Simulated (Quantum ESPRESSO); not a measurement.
# The Al K edge of ScAl

ScAl (space group Pm3̄m, No. 221), with a = 3.370 Å. The absorbing Al atom has eight Sc at 2.92 Å and six Al at 3.37 Å as nearest neighbours. Quantum ESPRESSO's XSpectra gave the spectrum, with LDA and dipole transitions into the empty bands. One of the 8 atoms of the repeated cell carries a core hole, and the excited electron sits in the lowest empty state. Each line is drawn as a Lorentzian of 0.4 eV half width that widens to 1.75 eV at 25 eV.

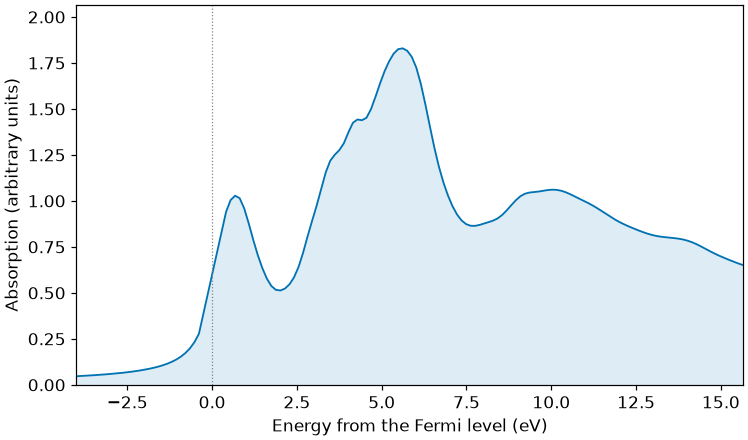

The strongest maximum lies 5.6 eV above the Fermi level; further maxima stand at 0.7 eV and 10.0 eV. It climbs through half its greatest height at 0.4 eV. With holes 5.8 Å apart the shape may not be converged with the size of the cell. The structure is taken as given: this run doesn't tell whether it is the form that the compound takes at room conditions.

Unless a measurement is named, the values are calculated.

Run times and hardware (LDA, ScAl, cutoff 50 Ry), all on 4 MPI ranks of Intel Xeon 6975P-C (Granite Rapids), shared host:

| program | run | atoms | k-mesh | core hole | wall time |
| --- | --- | --- | --- | --- | --- |
| Quantum ESPRESSO's pw.x | SCF | 2 | 8×8×8 | – | 4 s |
| Quantum ESPRESSO's pw.x | SCF | 8 | 5×5×5 | XCH | 27 s |
| Quantum ESPRESSO's xspectra.x | absorption spectrum | 8 | 6×6×6 | XCH | 82 s |

Each time is that of one step. Some steps read the files of earlier runs, which need not all be listed here.

[This study's Quantum ESPRESSO runs used version 7.5.]
